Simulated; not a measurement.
# FeO (Wuestite): which magnetic order is lowest, part 2 of 2

A self-consistent run ends on one state, which hangs on the start. Several orders of FeO (Wuestite) are therefore started and their energies compared.

Plane-wave spin-polarised DFT; first run at PBEsol with U = 4.5 eV on Fe d; each input names its own settings.

So far, largest site moment (μB): step 2 (start 1: ferro +) 3.48; step 3 (start 2: antiferro q=(0,1/2,1/2) +−) 3.46.

## (4) Run 3 (antiferro q=(0,0,1/2) +−) (continued)

Level of this step: PBEsol with U = 4.5 eV on Fe d; plane-wave spin-polarised DFT, collinear, default PAW files, self-consistent single point.

Site moment by atom:

```csv
atom,site moment (μB)
Fe1,3.42
Fe2,-3.42
O3,0.00
O4,0.00
```

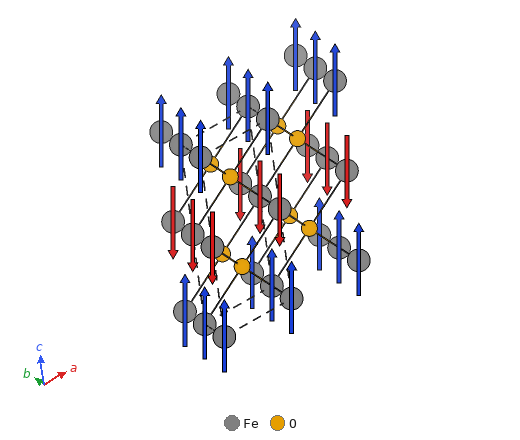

Site moment as arrows, the longest 3.42 μB. Up and down stand for the sign. Arrows give size and sign along the axis of quantisation, drawn up and down the page. The two directions have two colours. Bonds to atoms that aren't drawn are left out. 2×2×1 cells are drawn. Some periodic images of atoms are drawn too.

The program warns that the typed orbital occupations were not kept in this run.

The run ends antiferromagnetic, with moments up to 3.42 μB, 25.5 meV an atom below the first run in free energy.

## (5) Start 4: ferro +

The density is converged from the given moments; the state reached depends on that start.

An open shell under U can end in several orbital states, so this order is run again from the occupation matrices of the lowest run so far.

Input file input.yaml:

```yaml
crystal:
  lattice:
    - [0.0, 2.15, 2.15]
    - [2.15, 0.0, 2.15]
    - [2.15, 2.15, 0.0]
  atoms:
    - { symbol: Fe, position: [0.0, 0.0, 0.0], spin: 4.0 }
    - { symbol: O, position: [0.5, 0.5, 0.5] }
magnetization:
  spin_polarized: true
kpoints:
  mp_grid: { grid: [12, 12, 12] }
hamiltonian:
  xc: pbesol
  hubbard:
    occupation_matrices:
      a0_more:
        matrix:
          - [0.993, 0.0001, 0.0001, 0.0, 0.0]
          - [0.0001, 0.9966, -0.0014, 0.0001, -0.0004]
          - [0.0001, -0.0014, 0.9966, -0.0001, -0.0004]
          - [0.0, 0.0001, -0.0001, 0.9933, 0.0]
          - [0.0, -0.0004, -0.0004, 0.0, 0.9969]
      a0_less:
        matrix:
          - [0.1148, -0.0028, -0.0028, 0.0, 0.0097]
          - [-0.0028, 0.5081, 0.4653, -0.0013, 0.0705]
          - [-0.0028, 0.4653, 0.5081, 0.0013, 0.0705]
          - [0.0, -0.0013, 0.0013, 0.1279, 0.0]
          - [0.0097, 0.0705, 0.0705, 0.0, 0.0492]
    sites:
      - { site: 0, l: d, u_eff: 4.5, starting_ns: [{ spin: up, occupation_matrix: a0_more }, { spin: down, occupation_matrix: a0_less }] }
scf:
  occupations: { method: fermi_dirac, width: 0.1 }
  lower_state_search: "off"
checkpoint:
  write: ground.run
  compress: false
  write_wavefunctions: false
  write_every: 100000
```

Started as:

```
$ dft run input.yaml --threads 4 --pin off --max-ram 8192MiB --backend cpu --events-out ev --progress --plain --runs-dir out
```

Numbers of over 12 decimals in the logs are rounded to 6 here.

What it wrote:

```text
[...]
Crystal: 2 atoms, lattice volume = 19.877 Å³
Basis set: ecut = 420 eV, 387 PW (Γ)
Bands: 17, of which v1, the nominal top of the filled ones, is band 11 counted from 1 (10 counted from 0)
Symmetry: 4 space group operations
k-points: 476 of 1728
[...]
Starting moments: Σ|m| = 4 μB on 1 of 2 sites
[...]
Free energy (F): -5007.463277 eV
[...]
Internal energy: -5007.463124 eV  (E = F + TS)
E sigma→0 (E₀):  -5007.463201 eV
Entropy (-TS):   -0.000153 eV (-0.077 meV/atom)
Fermi energy:    14.273102 eV
[...]
--- Specified on-site occupations, and those of the state reported ---
  electrons in the specified blocks: 6.2845 specified, 6.2631 found
[...]
Occupation matrices written to <dir>
[key lines of the parts left out:]
SCF converged after 44 iterations
Magnetization: 3.9998 μB (12.9999 up, 9.0001 down)
```

Run time: 24 s. Hardware: 4 threads of Arm Neoverse V1, shared host; peak memory 0.55 GiB; 88 s of CPU time.

The run ends ferromagnetic, with moments up to 3.47 μB, 6.82 meV an atom above the first run in free energy.

It lies 6.82 meV an atom above the earlier run of this order.

## (6) Start 5: antiferro q=(0,1/2,1/2) +−

An open shell under U can end in several orbital states, so this order is run again from the occupation matrices of the lowest run so far.

Edit input.yaml of step 5 so:

```diff
@@ -3,6 +3,8 @@
     - [0.0, 2.15, 2.15]
-    - [2.15, 0.0, 2.15]
-    - [2.15, 2.15, 0.0]
+    - [4.3, 0.0, 4.3]
+    - [4.3, 2.15, 2.15]
   atoms:
     - { symbol: Fe, position: [0.0, 0.0, 0.0], spin: 4.0 }
+    - { symbol: Fe, position: [0.0, 0.5, 0.0], spin: -4.0 }
+    - { symbol: O, position: [0.5, 0.0, 0.5] }
     - { symbol: O, position: [0.5, 0.5, 0.5] }
@@ -11,3 +13,3 @@
 kpoints:
-  mp_grid: { grid: [12, 12, 12] }
+  mp_grid: { grid: [12, 6, 12] }
 hamiltonian:
@@ -32,2 +34,3 @@
       - { site: 0, l: d, u_eff: 4.5, starting_ns: [{ spin: up, occupation_matrix: a0_more }, { spin: down, occupation_matrix: a0_less }] }
+      - { site: 1, l: d, u_eff: 4.5, starting_ns: [{ spin: up, occupation_matrix: a0_less }, { spin: down, occupation_matrix: a0_more }] }
 scf:
```

What it wrote:

```text
[...]
Crystal: 4 atoms, lattice volume = 39.753 Å³
Basis set: ecut = 420 eV, 775 PW (Γ), FFT grids on a1, a2−a3, −a1+a3
Bands: 32, of which v1, the nominal top of the filled ones, is band 22 counted from 1 (21 counted from 0)
Symmetry: 2 space group operations
k-points: 436 of 864
[...]
Starting moments: Σ|m| = 8 μB on 2 of 4 sites
[...]
Free energy (F): -10014.942632 eV
[...]
Internal energy: -10014.942600 eV  (E = F + TS)
E sigma→0 (E₀):  -10014.942616 eV
Entropy (-TS):   -0.000033 eV (-0.008 meV/atom)
Fermi energy:    14.571513 eV
[...]
--- Specified on-site occupations, and those of the state reported ---
  electrons in the specified blocks: 12.5690 specified, 12.5220 found
[...]
Occupation matrices written to <dir>
[key lines of the parts left out:]
SCF converged after 30 iterations
Magnetization: 0.0000 μB (22.0000 up, 22.0000 down)
```

Elapsed: 26 s, on 4 threads; peak memory 1 GiB; 1.7 min of CPU time.

The run ends antiferromagnetic, with moments up to 3.46 μB, 2.80 meV an atom above the first run in free energy.

It lies 4.22 meV an atom below the earlier run of this order.

## (7) Energies of the orders

Lowest of the starts tried; no proof of the ground state. Ranking, by row:

```csv
typed order,final state,order kept,energy over the lowest (meV an atom),energy (meV a magnetic atom),largest moment (μB),net moment (μB a cell),atoms
"antiferro q=(0,0,1/2) +-",antiferromagnetic,yes,0,0,3.417,0,4
ferro +,ferromagnetic,yes,25.49,50.99,3.48,4,2
"antiferro q=(0,1/2,1/2) +-",antiferromagnetic,yes,28.3,56.59,3.458,0,4
```

## (8) What came out

```
lowest state found                : antiferromagnetic (typed antiferro q=(0,0,1/2) +−)
largest site moment in that state : 3.42 μB
net moment a cell in that state   : 0 μB
next state                        : ferromagnetic, 51.0 meV a magnetic atom higher
```

**Reading.** Of the runs that finished, the antiferromagnetic state from the start «antiferro q=(0,0,1/2) +−» lies lowest, with moments up to 3.42 μB, 51 meV a magnetic atom below the next, a ferromagnetic state. The moments on Fe change by no more than 2 % between the orders, so they keep their size. Some runs did not keep the orbital occupations they were started from; how far that moves their energies was not tested.

**Limits.** Only 3 distinct collinear end states were compared; further patterns, canted and longer-period orders are not in the ranking. The cell is a database entry; whether it is the phase that this substance takes at low temperature was not checked, so the results belong to this structure alone. The program's own search for lower states was off in the run that this rests on.

[Logs and program files are shortened in this print: banners, set-up blocks, solver, clock and traceback lines can be left out without a mark of their own.]

[Logs are printed without paths, hosts, clocks, repeated set-up lines and the standing remarks that a program may print on its own settings, such as how far it seeks lower states.]

[Hosts, paths, dates, database ids (printed as entryN), source tags and the programs' standing remarks are cut or masked in the printed files.]

[Where a cell is said to come from a database of computed structures, the database is the Materials Project.]
